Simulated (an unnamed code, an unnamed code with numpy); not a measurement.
**Strain and the band edges of TiO2 (Rutile)**

Aim: how do the band edges of TiO2 (Rutile) move and split under small strains? The cell was relaxed beforehand at this level; its volume lies 0.6 % under that of the starting entry.

Calculated with the unnamed code; DFT PBEsol, scalar-relativistic, plane waves, PAW; PAW set soft_1.

Experimental background.

For TiO2, rutile (bulk substrate material, quoted from earlier work), “Strain-stabilized superconductivity” (2020, arxiv:2005.06543) quotes earlier work: lattice constant a 4.594 Å [literature value for the substrate]; lattice constant c 2.959 Å [literature value for the substrate].

For TiO2, rutile (bulk crystal), “Polaron-induced phonon localization and stiffening in rutile TiO2” (2016, arxiv:1612.05679) quotes earlier work: band gap (experimental band gap, quoted) 3.03 eV [literature value quoted in passing in the theory discussion; measurement method and …].

Most raw output is cut from this account.

## (1) Set-up

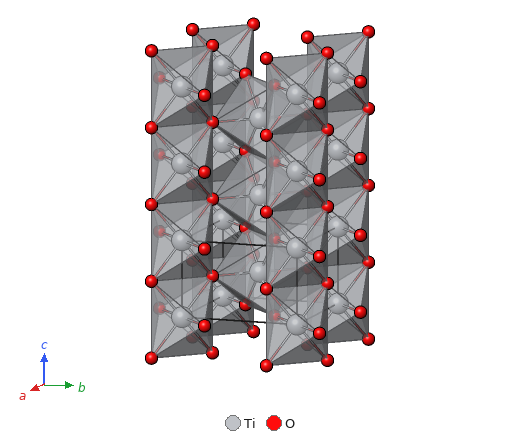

Start, viewed slightly off an axis; titanium light grey, oxygen red. 1×1×3 cells are drawn. Some periodic images of atoms are drawn too.

## (2) Tight relaxation

The runs that follow take small differences, which need a base closer to rest than an ordinary relaxation gives.

input.yaml reads:

```yaml
crystal:
  lattice:
    - [4.5912977014, 0.0, 0.0]
    - [0.0, 4.5912977014, 0.0]
    - [0.0, 0.0, 2.9392382462]
  atoms:
    - { symbol: Ti, position: [0.0, 0.0, 0.0] }
    - { symbol: Ti, position: [0.5, 0.5, 0.5] }
    - { symbol: O, position: [0.3044008497, 0.3044008497, 0.0] }
    - { symbol: O, position: [0.1955991503, 0.8044008497, 0.5] }
    - { symbol: O, position: [0.6955991503, 0.6955991503, 0.0] }
    - { symbol: O, position: [0.8044008497, 0.1955991503, 0.5] }
kpoints:
  mp_grid: { grid: [6, 6, 8] }
hamiltonian:
  xc: pbesol
  pseudopotentials: { kind: paw, paw: { folder: soft_1 }, xc_functional: pbe }
scf:
  occupations: { method: fixed }
output:
  forces: true
  stress: true
  eigenvalues: true
basis:
  ecutwfc: 600.0
relax:
  adjacent_minimum: "off"
  f_tol: 0.001
  max_steps: 60
  cell: { stress_tol: 0.01 }
```

On the command line:

```bash
dft run input.yaml --threads 4 --pin off --max-ram 16384MiB --backend cpu --events-out ev --progress --plain --runs-dir out
```

It took 8.8 s on 4 threads of Arm Neoverse V1, shared host; peak memory 0.48 GiB.

Little changed from the start: no atom moved by 0.005 Å and no cell edge by 0.1 %.

Numbers from this step:

| Quantity | Value |
| --- | --- |
| free energy | -7199.6446 eV |
| pressure | 0.005350 GPa |
| energy per atom | -1199.9408 eV |
| volume per atom | 10.33 Å³/atom |
| VBM k | 0, 0, 0 |
| CBM k | 0, 0, 0 |
| gap on the ground-state mesh | 1.872 eV |
| direct gap on the ground-state mesh | 1.872 eV |

## (3) Effective masses

The curvature is taken from levels at small steps around each extremum, in 13 directions and at two step lengths.

input.yaml reads:

```yaml
crystal:
  lattice:
    - [4.591557563, 0.0, 0.0]
    - [0.0, 4.591557563, 0.0]
    - [0.0, 0.0, 2.9390402407]
  atoms:
    - { symbol: Ti, position: [0.0, 0.0, 0.0] }
    - { symbol: Ti, position: [0.5, 0.5, 0.5] }
    - { symbol: O, position: [0.3044241433, 0.3044241433, 0.0] }
    - { symbol: O, position: [0.1955758567, 0.8044241433, 0.5] }
    - { symbol: O, position: [0.6955758567, 0.6955758567, 0.0] }
    - { symbol: O, position: [0.8044241433, 0.1955758567, 0.5] }
kpoints:
  mp_grid: { grid: [6, 6, 8] }
hamiltonian:
  xc: pbesol
  pseudopotentials: { kind: paw, paw: { folder: soft_1 }, xc_functional: pbe }
scf:
  occupations: { method: gaussian, width: 0.01 }
  n_extra_bands: 12
output:
  eigenvalues: true
  eigenstates:
    kpoints:
      - [0.0, 0.0, 0.0]
      - [0.005846153, 0.0, 0.0]
      - [0.0, 0.005846153, 0.0]
      - [0.0, 0.0, 0.003742102]
      - [0.004133854, 0.004133854, 0.0]
      - [0.004133854, -0.004133854, 0.0]
      - [0.004133854, 0.0, 0.002646066]
      - [0.004133854, 0.0, -0.002646066]
      [... 204 more points cut here ...]
basis:
  ecutwfc: 600.0
checkpoint:
  read: start.run
  write: ck
  compress: false
  write_wavefunctions: false
  write_every: 100000
```

It took 7.7 s on 4 threads; peak memory 0.61 GiB.

Numbers from this step:

| Item | Value |
| --- | --- |
| gap | 1.872 eV |
| least direct gap at the extrema | 1.872 eV |

Principal masses from central differences at 0.008 and 0.03 1/Å; none where several bands meet, where no mass tensor could be fitted or where the gap at the point is too small for a parabola. Band extrema:

```csv
band,point,k1,k2,k3,valleys in the zone,degeneracy,E - E_VBM (eV),direct gap there (eV),m1 (m_e),m2 (m_e),m3 (m_e),DOS mass of one valley (m_e),conductivity mass (m_e),non-parabolicity (1/eV)
conduction,Γ,0,0,0,1,1,1.872,1.872,0.537,1.12,1.12,0.878,0.824,-
conduction,M,-0.5,-0.5,0,1,2,1.907,2.978,-,-,-,-,-,-
conduction,R,0,-0.5,-0.5,2,2,1.912,2.958,-,-,-,-,-,-
valence,Γ,0,0,0,1,1,0,1.872,2.74,2.74,4.52,3.24,3.16,-
```

The refined gap is 1.872 eV, within a few meV of the value on the ground-state mesh.

## (4) Strained cell: uniform, +0.5 %

Uniform scaling of the cell gives the volume potentials and the stiffness against it.

The cell differs from the one that the last finished run ended in (a 4.592 → 4.615 Å, b 4.592 → 4.615 Å, c 2.939 → 2.954 Å).

input.yaml reads:

```yaml
crystal:
  lattice:
    - [4.6145153508, 0.0, 0.0]
    - [0.0, 4.6145153508, 0.0]
    - [0.0, 0.0, 2.9537354419]
  atoms:
    - { symbol: Ti, position: [0.0, 0.0, 0.0] }
    - { symbol: Ti, position: [0.5, 0.5, 0.5] }
    - { symbol: O, position: [0.3044241433, 0.3044241433, 0.0] }
    - { symbol: O, position: [0.1955758567, 0.8044241433, 0.5] }
    - { symbol: O, position: [0.6955758567, 0.6955758567, 0.0] }
    - { symbol: O, position: [0.8044241433, 0.1955758567, 0.5] }
kpoints:
  mp_grid: { grid: [4, 4, 6] }
hamiltonian:
  xc: pbesol
  pseudopotentials: { kind: paw, paw: { folder: soft_1 }, xc_functional: pbe }
scf:
  occupations: { method: gaussian, width: 0.01 }
  n_extra_bands: 9
output:
  forces: true
  stress: true
  eigenvalues: true
  eigenstates:
    kpoints:
      - [0.0, 0.0, 0.0]
      - [0.5, 0.5, 0.0]
      - [0.0, 0.5, 0.5]
      - [0.5, 0.0, 0.5]
      - [0.0, 0.0, 0.0]
  write_potential: true
  volumetric_format: npy
basis:
  ecutwfc: 600.0
relax:
  adjacent_minimum: "off"
  f_tol: 0.002
  max_steps: 30
```

The job ended after 4.8 s (4 threads; peak memory 0.44 GiB).

Hardly anything moved in the relaxation; the energy changed by under 0.2 meV an atom.

A gap read on the k-mesh alone can miss the band edges.

From the run's Fermi level; bands 1 to 24 are filled. Levels at the listed points:

```csv
k1,k2,k3,band 22 (eV),band 23 (eV),band 24 (eV),band 25 (eV),band 26 (eV),band 27 (eV)
0,0,0,-1.357,-1.357,-0.9295,0.9295,1.213,1.495
0.5,0.5,0,-2.192,-1.976,-1.976,0.966,0.966,1.598
0,0.5,0.5,-2.976,-1.946,-1.946,0.9625,0.9625,2.291
0.5,0,0.5,-2.976,-1.946,-1.946,0.9625,0.9625,2.291
0,0,0,-1.357,-1.357,-0.9295,0.9295,1.213,1.495
```

The pressure is -3.36 GPa.

## (5) Strained cell: uniform, -0.5 %

The opposite sign, so that central differences cancel the even orders.

The cell differs from the one that the last finished run ended in (a 4.615 → 4.569 Å, b 4.615 → 4.569 Å, c 2.954 → 2.924 Å).

input.yaml, as its differences from that of step 4:

```diff
@@ -2,5 +2,5 @@
   lattice:
-    - [4.6145153508, 0.0, 0.0]
-    - [0.0, 4.6145153508, 0.0]
-    - [0.0, 0.0, 2.9537354419]
+    - [4.5685997752, 0.0, 0.0]
+    - [0.0, 4.5685997752, 0.0]
+    - [0.0, 0.0, 2.9243450395]
   atoms:
```

The job ended after 4.8 s (4 threads; peak memory 0.44 GiB).

Hardly anything moved in the relaxation; the energy changed by under 0.2 meV an atom.

From the run's Fermi level; bands 1 to 24 are filled. Levels at the listed points:

```csv
k1,k2,k3,band 22 (eV),band 23 (eV),band 24 (eV),band 25 (eV),band 26 (eV),band 27 (eV)
0,0,0,-1.398,-1.398,-0.9425,0.9425,1.218,1.528
0.5,0.5,0,-2.232,-2.036,-2.036,0.9763,0.9763,1.662
0,0.5,0.5,-3.054,-2.018,-2.018,0.9881,0.9881,2.408
0.5,0,0.5,-3.054,-2.018,-2.018,0.9881,0.9881,2.408
0,0,0,-1.398,-1.398,-0.9425,0.9425,1.218,1.528
```

The pressure is 3.64 GPa.

## (6) Strained cell: along x, +0.5 %

A stretch along x gives the potentials and stresses for that axis.

The cell differs from the one that the last finished run ended in (a 4.569 → 4.615 Å, b 4.569 → 4.592 Å, c 2.924 → 2.939 Å).

input.yaml, as its differences from that of step 5:

```diff
@@ -2,5 +2,5 @@
   lattice:
-    - [4.5685997752, 0.0, 0.0]
-    - [0.0, 4.5685997752, 0.0]
-    - [0.0, 0.0, 2.9243450395]
+    - [4.6145153508, 0.0, 0.0]
+    - [0.0, 4.591557563, 0.0]
+    - [0.0, 0.0, 2.9390402407]
   atoms:
```

The job ended after 6.6 s (4 threads; peak memory 0.46 GiB; 25 s of CPU time).

Relaxation path:

```csv
step,energy less that of the first step (eV),largest force component (eV/Å)
1,0.0000,0.0230
2,-0.0001,0.0144
3,-0.0002,0.0001
4,-0.0002,0.0001
```

The run keeps the 8 symmetry operations that it works with, so distortions that break them were not tested.

Final coordinates:

```
Ti O
1.0
     4.61452    0.00000    0.00000
     0.00000    4.59156    0.00000
     0.00000    0.00000    2.93904
Ti O
2 4
Direct
  0.00000 0.00000 0.00000
  0.50000 0.50000 0.50000
  0.30565 0.30355 0.00000
  0.19435 0.80355 0.50000
  0.69435 0.69645 0.00000
  0.80565 0.19645 0.50000
```

From the run's Fermi level; bands 1 to 24 are filled. Levels at the listed points:

```csv
k1,k2,k3,band 22 (eV),band 23 (eV),band 24 (eV),band 25 (eV),band 26 (eV),band 27 (eV)
0,0,0,-1.379,-1.362,-0.9361,0.9361,1.212,1.519
0.5,0.5,0,-2.191,-1.997,-1.997,0.9694,0.9694,1.631
0,0.5,0.5,-3.003,-1.949,-1.949,0.9818,0.9818,2.353
0.5,0,0.5,-2.998,-1.986,-1.986,0.969,0.969,2.353
0,0,0,-1.379,-1.362,-0.9361,0.9361,1.212,1.519
```

From the first step to the last the energy fell by 0.000 eV, and the largest move was 0.007 Å (O6 and 3 other atoms alike).

## (7) Strained cell: along x, -0.5 %

The same strain reversed: the difference of the two runs gives the linear term.

The cell differs from the one that the last finished run ended in (a 4.615 → 4.569 Å).

input.yaml, as its differences from that of step 6:

```diff
@@ -2,3 +2,3 @@
   lattice:
-    - [4.6145153508, 0.0, 0.0]
+    - [4.5685997752, 0.0, 0.0]
     - [0.0, 4.591557563, 0.0]
```

Elapsed: 5.9 s, on 4 threads; peak memory 0.46 GiB; 22 s of CPU time.

Relaxation path:

```csv
step,energy less that of the first step (eV),largest force component (eV/Å)
1,0.0000,0.0223
2,-0.0001,0.0142
3,-0.0002,0.0002
```

Forces are held to the 8 operations that the run works with; a distortion that breaks them can't arise in this run.

The relaxed structure:

```xyz
6
Lattice="4.5686 0.0000 0.0000 0.0000 4.5916 0.0000 0.0000 0.0000 2.9390" Properties=species:S:1:pos:R:3 pbc="T T T"
Ti    0.0000    0.0000    0.0000
Ti    2.2843    2.2958    1.4695
O     1.3845    1.4025    0.0000
O     0.8998    3.6983    1.4695
O     3.1841    3.1890    0.0000
O     3.6688    0.8933    1.4695
```

From the run's Fermi level; bands 1 to 24 are filled. Levels at the listed points:

```csv
k1,k2,k3,band 22 (eV),band 23 (eV),band 24 (eV),band 25 (eV),band 26 (eV),band 27 (eV)
0,0,0,-1.392,-1.375,-0.9369,0.9369,1.218,1.504
0.5,0.5,0,-2.233,-2.015,-2.015,0.9729,0.9729,1.629
0,0.5,0.5,-3.024,-2.015,-2.015,0.9685,0.9685,2.345
0.5,0,0.5,-3.032,-1.977,-1.977,0.9829,0.9829,2.345
0,0,0,-1.392,-1.375,-0.9369,0.9369,1.218,1.504
```

## (8) Strained cell: along z, +0.5 %

A stretch along z gives the potentials and stresses for that axis.

The cell differs from the one that the last finished run ended in (a 4.569 → 4.592 Å, c 2.939 → 2.954 Å).

input.yaml, as its differences from that of step 7:

```diff
@@ -2,5 +2,5 @@
   lattice:
-    - [4.5685997752, 0.0, 0.0]
+    - [4.591557563, 0.0, 0.0]
     - [0.0, 4.591557563, 0.0]
-    - [0.0, 0.0, 2.9390402407]
+    - [0.0, 0.0, 2.9537354419]
   atoms:
```

Run time: 3.9 s. Hardware: 4 threads; peak memory 0.44 GiB; 14 s of CPU time.

From the run's Fermi level; bands 1 to 24 are filled. Levels at the listed points:

```csv
k1,k2,k3,band 22 (eV),band 23 (eV),band 24 (eV),band 25 (eV),band 26 (eV),band 27 (eV)
0,0,0,-1.371,-1.371,-0.9296,0.9296,1.217,1.48
0.5,0.5,0,-2.233,-1.994,-1.994,0.9687,0.9687,1.596
0,0.5,0.5,-3.002,-1.974,-1.974,0.9627,0.9627,2.283
0.5,0,0.5,-3.002,-1.974,-1.974,0.9627,0.9627,2.283
0,0,0,-1.371,-1.371,-0.9296,0.9296,1.217,1.48
```

## (9) Strained cell: along z, -0.5 %

The cell differs from the one that the last finished run ended in (c 2.954 → 2.924 Å).

input.yaml, as its differences from that of step 8:

```diff
@@ -4,3 +4,3 @@
     - [0.0, 4.591557563, 0.0]
-    - [0.0, 0.0, 2.9537354419]
+    - [0.0, 0.0, 2.9243450395]
   atoms:
```

Elapsed: 3.9 s, on 4 threads; peak memory 0.44 GiB.

From the run's Fermi level; bands 1 to 24 are filled. Levels at the listed points:

```csv
k1,k2,k3,band 22 (eV),band 23 (eV),band 24 (eV),band 25 (eV),band 26 (eV),band 27 (eV)
0,0,0,-1.384,-1.384,-0.9413,0.9413,1.211,1.543
0.5,0.5,0,-2.19,-2.019,-2.019,0.9721,0.9721,1.665
0,0.5,0.5,-3.026,-1.989,-1.989,0.9879,0.9879,2.416
0.5,0,0.5,-3.026,-1.989,-1.989,0.9879,0.9879,2.416
0,0,0,-1.384,-1.384,-0.9413,0.9413,1.211,1.543
```

## (10) Deformation potentials

Levels of different cells share no zero. Differences between bands need none; single edges are taken against the potential at the nuclei and a deep semicore band.

This step: DFT PBEsol, scalar-relativistic, plane waves, PAW; PAW set soft_1 (unnamed code with numpy post-processing).

Numbers from this step:

```yaml
modulus_for_uniform_scaling_voigt: 233.2 GPa
conduction_volume_potential: 1.842 eV, from the deepest semicore band
valence_volume_potential: 2.71 eV, from the deepest semicore band
longitudinal_constants: 278, 278, 500.7 GPa, along x, y and z of the run's Cartesian frame, ions relaxed
effective_acoustic_potentials: 3.13, 4.79 eV, electrons and holes, as the scattering model takes them: the volume part, with a shear part where a uniaxial potential or b and d were obtained; below cubic symmetry the r.m.s. over the strain directions that were run, each counted once
bulk_modulus: 223.7 GPa
volume_deformation_potential_of_the_gap: -0.868 eV, dE_gap/dlnV
pressure_coefficient_of_the_gap: 2.4 meV/GPa
```

Central differences at +-0.005; hydro per unit volume strain; mean over a degenerate set; potential at the nuclei: smooth potential under a Gaussian of 0.2 Å, mean over atoms; neither reference gives absolute potentials. Deformation, by row:

```csv
strain,band,point,kx (Å⁻¹),ky (Å⁻¹),kz (Å⁻¹),"dE/d(strain), from the electrostatic potential at the nuclei (eV)",the same from the deepest semicore band (eV),lowest branch less the mean (eV),highest branch less the mean (eV)
hydro,conduction,Γ,0,0,0,0.271,1.842,-,-
hydro,conduction,M,-0.684,-0.684,0,0.36,1.931,0,0
hydro,conduction,R,0,-0.684,-1.069,-0.148,1.423,0,0
hydro,valence,Γ,0,0,0,1.139,2.71,-,-
xx,conduction,Γ,0,0,0,-0.53,0.558,-,-
xx,conduction,M,-0.684,-0.684,0,-0.807,0.282,0,0
xx,conduction,R,0,-0.684,-1.069,0.887,1.976,0,0
xx,conduction,R,-0.684,0,-1.069,-1.839,-0.75,0,0
xx,valence,Γ,0,0,0,-0.37,0.719,-,-
zz,conduction,Γ,0,0,0,1.853,4.397,-,-
zz,conduction,M,-0.684,-0.684,0,2.689,5.233,0,0
zz,conduction,R,0,-0.684,-1.069,0.497,3.041,0,0
zz,valence,Γ,0,0,0,4.189,6.733,-,-
```

One per cent more volume, by uniform scaling, moves the gap of 1.87 eV by -9 meV.

## (11) Summary of results

```json
{"modulus for uniform scaling (Voigt)": "233.2 GPa", "conduction volume potential": "1.842 eV, from the deepest semicore band", "valence volume potential": "2.71 eV, from the deepest semicore band", "longitudinal constants": "278, 278, 500.7 GPa, along x, y and z of the run's Cartesian frame, ions relaxed", "effective acoustic potentials": "3.13, 4.79 eV, electrons and holes, as the scattering model takes them: the volume part, with a shear part where a uniaxial potential or b and d were obtained; below cubic symmetry the r.m.s. over the strain directions that were run, each counted once", "bulk modulus": "223.7 GPa", "volume deformation potential of the gap": "-0.868 eV, dE_gap/dlnV", "pressure coefficient of the gap": "2.4 meV/GPa"}
```

**Reading.** The gap changes by -0.87 eV per unit of uniform volume strain, and by 2 meV per GPa of hydrostatic pressure. Uniform shrinking of the cell opens the gap. Differences between bands need no reference. Shifts of a single edge depend on the reference, and neither one used here is absolute. The PAW files were made for PBE, whichever functional acts on the valence electrons. Below cubic symmetry pressure strains the axes unequally, so the pressure coefficient is built from the potentials along the axes and differs from −a/B.

Comparison with the measured values:

```
                 quantity  measured           PBEsol
   lattice constant a (Å)     4.594   4.592 (-0.1 %)
   lattice constant c (Å)     2.959   2.939 (-0.7 %)
band gap (least gap) (eV)      3.03  1.87 (-1.16 eV)
```

Measured values from arxiv:2005.06543 (2020) and arxiv:1612.05679 (2016).

How well it matches: The lattice constant a is off by -0.1 %: good agreement. The lattice constant c is off by -0.7 %: good agreement. The band gap is off by -1.16 eV: a clear miss. Local and semilocal functionals usually give gaps below the measured ones. Zero-point and thermal motion shift the measured gap. The grades are ours: good and fair within 0.7 and 1.5 % for the lattice constant a and 0.8 and 2 % for the lattice constant c. For lattice constants the calculation has a static lattice, without zero-point motion or thermal expansion.

[Launcher and loader lines and one remark on files are left out of these logs.]

[Logs are printed without paths, hosts, clocks, repeated set-up lines and the standing remarks that a program may print on its own settings, such as how far it seeks lower states.]

[Hosts, paths, dates, database ids (printed as entryN), source tags and the programs' standing remarks are cut or masked in the printed files.]
